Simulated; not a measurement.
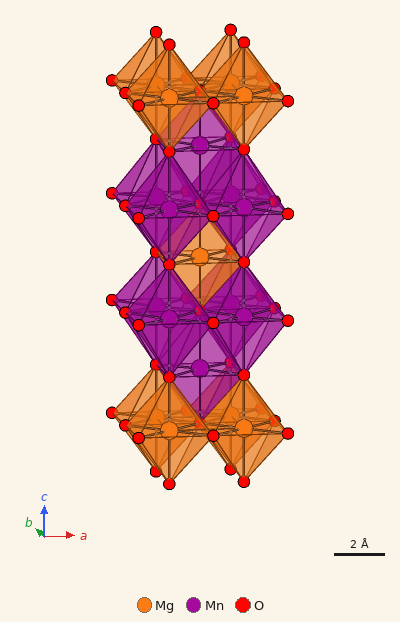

*The structure as given in the input (polyhedral view of the cell 2 times as large as that of the calculation, set on its symmetry axes, seen slightly off an axis; polyhedra are completed across the faces of the cell). An atom can appear more than once, as a periodic image.*

Single-point calculation, with input and output: MgMn2O3

The run: single-point calculation of MgMn2O3 (I4/mmm, 6 atoms in the cell). Method and program: DFT, PBE, plane waves, PAW, spin-polarised.

The structure derives from an entry of the Crystallography Open Database. Figures and captions count atoms from 1; the log counts them from 0 in places.

### The input
```yaml
crystal:
  lattice:
    - [0.0, -3.0583510465, 0.0]
    - [3.0583510465, 0.0, 0.0]
    - [-1.5291755232, 1.5291755232, 6.804586046]
  atoms:
    - { symbol: Mg, position: [0.0, 0.0, 0.0] }
    - { symbol: Mn, position: [0.6646558203, 0.6646558203, 0.3293116407], spin: 4.443 }
    - { symbol: O, position: [0.1606121804, 0.1606121804, 0.3212243609] }
    - { symbol: O, position: [0.5, 0.5, 0.0] }
    - { symbol: Mn, position: [0.3353441797, 0.3353441797, 0.6706883593], spin: 4.443 }
    - { symbol: O, position: [0.8393878196, 0.8393878196, 0.6787756391] }
basis:
  ecutwfc: 420
kpoints:
  mp_grid: { grid: [12, 12, 12] }
hamiltonian:
  xc: pbe
scf:
  occupations: { method: gaussian, width: 0.1 }
  n_extra_bands: 32
output:
  forces: true
  eigenvalues: true
  stress: true
magnetization:
  spin_polarized: true
```

Launch command:
```bash
dft run input.yaml --threads 2 --pin off --max-ram 5120MiB --backend cpu --events-out ev --progress --plain --runs-dir out
```

### The program's output
```
scf.n_extra_bands = 32 over 29 filled bands (N_el = 58.0): the run solves 61 bands
Engine: dft, aarch64-unknown-linux-gnu
Pseudopotentials: kind: paw
Pseudopotential: Mg, paw, valence charge 10, recommended cutoff 420 eV (normal), Mg.paw
Pseudopotential: Mn, paw, valence charge 15, recommended cutoff 420 eV (normal), Mn.paw
Pseudopotential: O, paw, valence charge 6, recommended cutoff 420 eV (normal), O.paw
Functional definition: PBE
  parameter kappa = 0.804
  parameter beta = 0.06672455060314922
  exchange = pbe_x(kappa = kappa, mu = beta*pi^2/3)
  correlation = pbe_c(beta = beta)
Crystal: 6 atoms, lattice volume = 63.647 Å³
Basis set: ecut = 420 eV, 1219 PW (Γ), exchange–correlation on 48×48×96 points (8 copies of the dense FFT grid, shifted against one another)
Bands: 61, of which v1, the nominal top of the filled ones, is band 29 counted from 1 (28 counted from 0)
Symmetry: 16 space group operations
Space group: I4/mmm (ITA 139), of the structure as read, at distance tolerance 4.0e-5 Å
Magnetic group: BNS 139.531 (UNI 1191), of the structure as read, at distance tolerance 4.0e-5 Å
k-points: 163 of 1728
Non-local potential: Mg, projectors of the file, l = 0: 3, l = 1: 2, l = 2: 1
Non-local potential: Mn, projectors of the file, l = 0: 3, l = 1: 2, l = 2: 3, l = 3: 1
Non-local potential: O, projectors of the file, l = 0: 2, l = 1: 2, l = 2: 1
PAW form: soft (Blöchl's): semilocal exchange-correlation on the pseudo side does not see the compensation charge
PAW one-centre angular grid: Mg, 110 points (default); XC on 64 Gauss nodes
PAW one-centre angular grid: Mn, 590 points (default); XC on 64 Gauss nodes
PAW one-centre angular grid: O, 110 points (default); XC on 64 Gauss nodes
Initial density: superposition of atomic densities (chi_scale 0.1, normalization cell, long waves kept (reshape's long-wave potential 0.29 eV rms))
Starting moments: Σ|m| = 8.886 μB on 2 of 6 sites
Initial wavefunctions: pseudopotential atomic-orbital guess
Functional: x = pbe(κ = 0.804, μ = 0.2195149727645171), c = pbe(β = 0.06672455060314922)
SCF iter   1: F=—  HF=-11427.575487 eV  |F-HF|=—  |Δ(HF+E_count)|=         —  Δρ=1.02e-1 (↑1.02e-1 ↓6.83e-2)  dr2=1.44e1  dr2_m=5.36e-1  M=9.156 μB ∫|m|=9.156 μB  β_m=0.30  ethr=3.10e-3  ⟨swp⟩=4.9  Hψ=74933  notcnv=0  defer=4265
Mixer restart at iter 1: flushing history
preconditioner: auto → Kerker (q_TF=auto, 2.686 Å⁻¹)  [metal: Δε(μ)=0.003 eV  Ē_g=21.158 eV  σ=0.100 eV  W_gap=0.02  n_scr=20 (ndim 8)  ℏωp=27.1 eV  f_vac=0.000  D(μ)=2.57/eV (n_scr^D=20)]
spin=Collinear: Kerker preconditioning applied to the charge; magnetization (m = ρ↑ − ρ↓) channel mixes plain (no charge-response kernel on spin).
SCF iter   2: F=—  HF=-11426.631003 eV  |F-HF|=—  |Δ(HF+E_count)|=   9.44e-1  Δρ=5.49e-2 (↑5.49e-2 ↓2.76e-2)  dr2=3.46e0  dr2_m=3.15e-1  M=9.500 μB ∫|m|=9.500 μB  β_m=0.42  ethr=3.10e-3  ⟨swp⟩=2.5  Hψ=34839  notcnv=0  defer=7425
SCF iter   3: F=—  HF=-11426.503345 eV  |F-HF|=—  |Δ(HF+E_count)|=   1.28e-1  Δρ=1.65e-2 (↑1.65e-2 ↓1.32e-2)  dr2=6.86e-1  dr2_m=2.39e-2  M=9.531 μB ∫|m|=9.531 μB  β_m=0.56  ethr=3.10e-3  ⟨swp⟩=2.1  Hψ=26916  notcnv=0  defer=7381
SCF iter   4: F=—  HF=-11426.417847 eV  |F-HF|=—  |Δ(HF+E_count)|=   8.55e-2  Δρ=6.30e-3 (↑6.30e-3 ↓5.23e-3)  dr2=1.63e-1  dr2_m=1.64e-3  M=9.549 μB ∫|m|=9.550 μB  β_m=0.74  ethr=1.18e-3  ⟨swp⟩=2.1  Hψ=25437  notcnv=0  defer=7350
SCF iter   5: F=—  HF=-11426.408772 eV  |F-HF|=—  |Δ(HF+E_count)|=         —  Δρ=3.67e-3 (↑3.67e-3 ↓2.78e-3)  dr2=5.19e-2  dr2_m=6.63e-4  M=9.554 μB ∫|m|=9.555 μB  β_m=0.74  ethr=2.82e-4  ⟨swp⟩=2.1  Hψ=25575  notcnv=0  defer=7304
Mixer restart at iter 5: flushing history
SCF iter   6: F=—  HF=-11426.406659 eV  |F-HF|=—  |Δ(HF+E_count)|=   2.11e-3  Δρ=1.67e-3 (↑1.67e-3 ↓1.38e-3)  dr2=2.82e-2  dr2_m=2.75e-4  M=9.560 μB ∫|m|=9.562 μB  β_m=0.87  ethr=8.95e-5  ⟨swp⟩=1.8  Hψ=23690  notcnv=0  defer=7293
SCF iter   7: F=—  HF=-11426.404255 eV  |F-HF|=—  |Δ(HF+E_count)|=   2.40e-3  Δρ=1.90e-3 (↑1.90e-3 ↓9.09e-4)  dr2=1.42e-2  dr2_m=4.12e-4  M=9.547 μB ∫|m|=9.549 μB  β_m=0.84  ethr=4.86e-5  ⟨swp⟩=1.5  Hψ=21558  notcnv=0  defer=7290
SCF iter   8: F=—  HF=-11426.400017 eV  |F-HF|=—  |Δ(HF+E_count)|=   4.24e-3  Δρ=8.86e-4 (↑8.86e-4 ↓5.53e-4)  dr2=3.45e-3  dr2_m=3.62e-5  M=9.552 μB ∫|m|=9.553 μB  β_m=0.90  ethr=2.45e-5  ⟨swp⟩=2.2  Hψ=23606  notcnv=0  defer=7295
SCF iter   9: F=—  HF=-11426.399286 eV  |F-HF|=—  |Δ(HF+E_count)|=   7.31e-4  Δρ=3.25e-4 (↑3.25e-4 ↓2.05e-4)  dr2=2.36e-4  dr2_m=5.66e-6  M=9.548 μB ∫|m|=9.550 μB  β_m=0.92  ethr=5.94e-6  ⟨swp⟩=1.0  Hψ=20522  notcnv=0  defer=7295
SCF iter  10: F=—  HF=-11426.399295 eV  |F-HF|=—  |Δ(HF+E_count)|=   9.57e-6  Δρ=1.33e-4 (↑1.04e-4 ↓1.33e-4)  dr2=3.02e-5  dr2_m=8.90e-7  M=9.550 μB ∫|m|=9.551 μB  β_m=0.96  ethr=4.06e-7  ⟨swp⟩=1.7  Hψ=22825  notcnv=0  defer=7295
SCF iter  11: F=—  HF=-11426.399430 eV  |F-HF|=—  |Δ(HF+E_count)|=   1.35e-4  Δρ=8.18e-5 (↑8.18e-5 ↓4.48e-5)  dr2=4.91e-6  dr2_m=3.92e-7  M=9.550 μB ∫|m|=9.552 μB  β_m=0.98  ethr=5.21e-8  ⟨swp⟩=2.1  Hψ=26502  notcnv=0  defer=7295
SCF iter  12: F=—  HF=-11426.399431 eV  |F-HF|=—  |Δ(HF+E_count)|=   1.16e-6  Δρ=2.03e-5 (↑1.53e-5 ↓2.03e-5)  dr2=5.30e-7  dr2_m=1.92e-8  M=9.550 μB ∫|m|=9.551 μB  β_m=0.99  ethr=8.47e-9  ⟨swp⟩=2.2  Hψ=24614  notcnv=0  defer=7295
SCF iter  13: F=—  HF=-11426.399431 eV  |F-HF|=—  |Δ(HF+E_count)|=   1.56e-7  Δρ=6.13e-6 (↑6.13e-6 ↓6.05e-6)  dr2=6.39e-8  dr2_m=5.20e-9  M=9.550 μB ∫|m|=9.551 μB  β_m=1.00  ethr=9.14e-10  ⟨swp⟩=2.1  Hψ=23667  notcnv=0  defer=7295
SCF iter  14: F=-11426.399431 eV  HF=-11426.399431 eV  |F-HF|=2.46e-9  |Δ(HF+E_count)|=   3.70e-9  Δρ=1.09e-6 (↑1.02e-6 ↓1.09e-6)  dr2=3.09e-9  dr2_m=6.41e-12  M=9.550 μB ∫|m|=9.551 μB  ethr=1.10e-10  ⟨swp⟩=9.7  Hψ=121569  notcnv=0
SCF 1 converged in 14 iterations: F = -11426.399431 eV  dr2 = 3.09e-9
  greatest PAW one-centre occupation: 1.004 electrons in one spin orbital (limit 2), on the Mn atom at site 4 (counted from 0), in its partial waves of l = 1
```

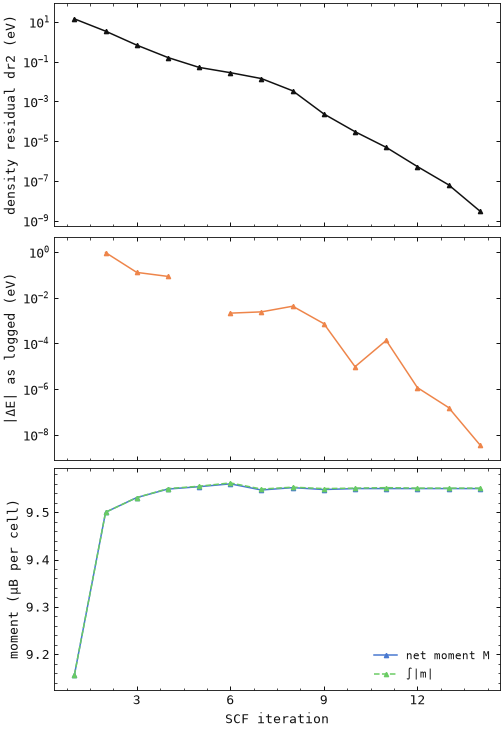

*Convergence of the self-consistent field: density residual dr2, size of the energy change and magnetic moment against the SCF iteration.*

The residual falls at every step. The net moment goes from 9.2 to 9.6 μB per cell.

```
WARN: an SCF from antiferromagnetic starting moments (0.00, -4.44, 0.00, 0.00, 4.44, 0.00 Bohr magnetons, atom by atom) was not made, by what the run has read of turns of its moments that order reads lower: the deck asks for what bars it, or types moments that do (magnetization.spin_polarized, in the input reference, names some of the keys), or the run goes by scf.lower_state_search: light, the default, which as a rule tries one only behind a close that has lost an order of both signs, or on which an open d or half-filled 4f shell of a PAW file has lost a moment that was set nearer to Hund's than to what is left; or, under a Hubbard U, one that names an f shell that the input leaves bare beside given moments, or a larger moment for a shell of low spin that is given one. standard, with a start from the atoms, tries one behind each close (in a relaxation, ahead of its steps or at their end). To set out from that order, type those moments (crystal.atoms[].spin; where shells were raised to Hund's moment, beside crystal.symmetry.detect: false) under scf.lower_state_search: light. The bands of the close that named these starting moments, or of the one ahead of a search that led to it (under cold or Methfessel-Paxton smearing those of the Gaussian ahead of it) read a cost of -101.43 meV for the turn to them, carried on from a small turn (-101.43 by the pairs of d shells alone)
SCF converged after 14 iterations
Magnetization: 9.5500 μB (33.7750 up, 24.2250 down)
Absolute magnetization: 9.5513 μB (∫|ρ↑−ρ↓|, with the PAW one-centre terms)
Spin contamination: 0.0220 ħ² per cell (⟨S²⟩ above its minimum at these occupations)
Per-site moments (μB) at R_I (Å): [(0.002756327437593516, 0.8920645652445138), (3.9764689672344407, 0.8923533403103506), (0.1952393430754739, 0.8923533403103506), (0.11048522088060939, 0.8920645652445138), (3.9764689672344424, 0.8923533403103509), (0.19523934307547347, 0.8923533403103509)]
Free energy (F): -11426.399431 eV
Harris-Foulkes:  -11426.399431 eV  (|F-HF|=2.46e-9)
Internal energy: -11426.392759 eV  (E = F + TS)
E sigma→0 (E₀):  -11426.396095 eV
Entropy (-TS):   -0.006672 eV (-1.112 meV/atom)
Fermi energy:    12.711568 eV
--- Per-component energies (eV) ---
  E_band       = -804.073672
  E_kinetic    = 1203.193732
  E_local      = -6201.280414  (includes V_loc(G=0)·N_el)
  E_nonlocal   = 747.764477
  E_hartree    = 2403.964428
  E_xc         = -474.094616
  E_vxc        = -606.048332  (∫ρ·V_xc dr)
  E_paw        = -3382.099595  (= ΣΔE_a)
  E_vpaw       = -755.638765  (= ΣTr[D̂ρ^β])
  E_aug_tail   = 0.007214  (compensation charges beyond the density's cutoff)
  E_ewald      = -5723.847985
  E_smearing   = -0.006672  (= −TS)
  E_closure    = 0.000000  (closes the sum)
  Σ components = -11426.399431   (vs F -11426.399431, Δ=0.00e0)
--- Forces (eV/Å), atoms counted from 1 ---
  atom   1  Mg     0.00000000     0.00000000     0.00000000
  atom   2  Mn    -0.00000000     0.00000000    -0.00017149
  atom   3  O     -0.00000000     0.00000000    -0.00166154
  atom   4  O      0.00000000    -0.00000000     0.00000000
  atom   5  Mn     0.00000000    -0.00000000     0.00017149
  atom   6  O      0.00000000    -0.00000000     0.00166154
  max |Σ_I F_I| component: 1.08e-19 eV/Å
--- Stress (GPa, compression-positive) ---
       -0.029761       0.000000       0.000000
        0.000000      -0.029761      -0.000000
        0.000000      -0.000000      -0.027225
  P = ⅓ Tr σ = -0.0289 GPa (-0.289 kbar)
--- Band table (eV; the first three rows and the last of 326) ---
  k-point 0 ↑: bands = ["-68.9992", "-68.9954", "-63.1883", "-37.8030", "-37.7751", "-37.7466", "-37.7466", "-37.7371", "-37.7371", "-29.9623", "-29.9251", "-29.9251", "-7.7608", "-7.1998", "-6.6132", "5.5612", "5.7014", "7.9616", "7.9616", "8.0481", "8.0481", "8.5245", "8.9317", "8.9906", "9.0068", "9.0068", "9.7394", "9.7394", "10.1034", "10.1656", "10.2633", "10.6273", "10.6273", "11.0418", "12.4823", "17.1250", "17.2825", "20.3397", "21.2799", "22.0284", "24.0143", "26.1657", "26.1657", "27.1165", "27.1400", "27.1400", "27.4746", "27.4746", "28.1362", "31.1398", "31.8587", "31.8787", "32.8124", "32.8124", "36.2976", "36.7018", "37.5836", "38.3211", "38.5828", "39.0783", "39.0783"]
  k-point 1 ↑: bands = ["-68.9992", "-68.9954", "-63.1883", "-37.8030", "-37.7751", "-37.7466", "-37.7466", "-37.7371", "-37.7371", "-29.9623", "-29.9251", "-29.9251", "-7.7534", "-7.2122", "-6.6090", "5.5291", "5.7682", "7.9545", "7.9545", "8.0641", "8.0641", "8.5237", "8.8505", "8.9327", "8.9761", "8.9761", "9.7703", "9.7703", "10.1035", "10.2558", "10.2632", "10.6184", "10.6184", "11.0366", "12.5474", "16.8354", "17.5076", "20.3398", "21.1147", "22.2934", "24.0322", "26.1714", "26.1714", "26.8770", "27.1195", "27.1195", "27.4760", "27.4760", "28.4326", "30.5644", "31.8587", "32.3519", "32.8795", "32.8795", "36.2044", "36.8867", "37.5404", "37.6118", "38.6569", "38.6569", "38.6702"]
  k-point 2 ↑: bands = ["-68.9992", "-68.9954", "-63.1883", "-37.8029", "-37.7751", "-37.7466", "-37.7466", "-37.7371", "-37.7371", "-29.9623", "-29.9251", "-29.9251", "-7.7314", "-7.2469", "-6.5980", "5.4889", "5.9114", "7.9416", "7.9416", "8.1029", "8.1029", "8.5214", "8.5309", "8.8981", "8.8981", "8.9354", "9.8492", "9.8492", "10.1037", "10.2630", "10.4290", "10.5920", "10.5920", "11.0230", "12.7397", "16.4281", "17.7271", "20.3401", "20.8699", "22.8332", "24.0853", "26.1878", "26.1878", "26.4625", "27.0615", "27.0615", "27.4809", "27.4809", "29.0179", "29.6781", "31.8584", "32.9225", "33.0751", "33.0751", "36.1246", "36.5342", "37.2451", "37.4449", "37.9492", "37.9492", "38.8981"]
  k-point 162 ↓: bands = ["-64.2519", "-64.2519", "-63.1831", "-33.1796", "-33.1796", "-33.1620", "-33.1620", "-33.0865", "-33.0861", "-29.9539", "-29.9510", "-29.9510", "-6.4677", "-6.4467", "-5.9279", "6.0284", "6.0284", "6.7453", "6.7453", "7.6796", "7.7810", "7.7810", "8.0104", "8.2265", "12.4880", "12.4880", "14.2377", "14.2377", "14.7580", "14.8693", "14.8879", "15.1043", "15.1048", "15.2406", "19.2644", "19.9944", "21.0096", "21.0096", "21.1761", "21.9460", "21.9460", "23.0122", "23.0122", "24.2701", "26.2766", "26.7743", "28.1972", "28.1972", "31.6641", "31.6642", "34.1172", "35.2280", "36.6767", "36.6767", "39.2045", "39.4829", "39.6133", "41.3111", "41.7070", "42.0660", "42.6573"]
```

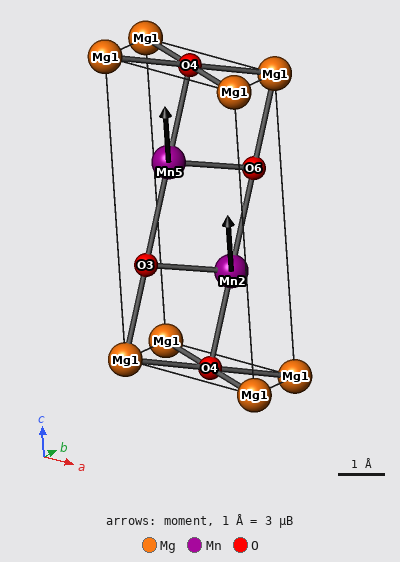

*Magnetic moments of the sites as black arrows (ball-and-stick view of the cell of the calculation, seen slightly off an axis; atoms are numbered from 1 in the order of the input); small moments hardly show. The run is collinear, so the axis drawn is arbitrary.*

Site moments: Mn2, Mn5 (3.98 μB); O3, O6 (0.20 μB); O4 (0.11 μB). They are counted near the atoms and needn't add up to the moment of the cell.

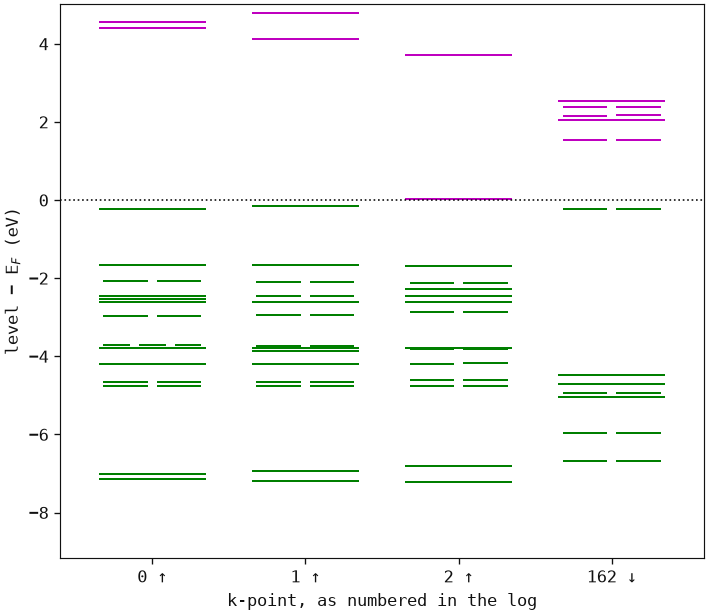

*Kohn–Sham levels near the Fermi level (dotted) at the few k-points that the log prints; levels within 0.02 eV of each other stand side by side.*

The system is metallic on the full mesh.

### Key numbers

| quantity | value |
| --- | --- |
| outcome | converged |
| space group (tolerance 0.01 Å) | I4/mmm (139) |
| electrons treated | 58 |
| free energy | −11426.3994 eV |
| Fermi energy | 12.712 eV |
| gap on the k-point mesh | none (metallic) |
| net moment of the cell | 9.55 μB |
| integrated absolute moment | 9.55 μB |
| pressure | −0.03 GPa |
| largest force (length of the vector) | 0.002 eV/Å |
| hardware | 2 threads of Arm Neoverse V1, 24 GiB of memory available, shared host |
| wall time | 51 s (CPU time 99 s) |
| peak memory | 1.1 GiB |

### Notes

Settings chosen away from the usual ones: scf.n_extra_bands set to 32. The electronic state found may not be the lowest one. Warnings of the run: another magnetic order may lie lower.
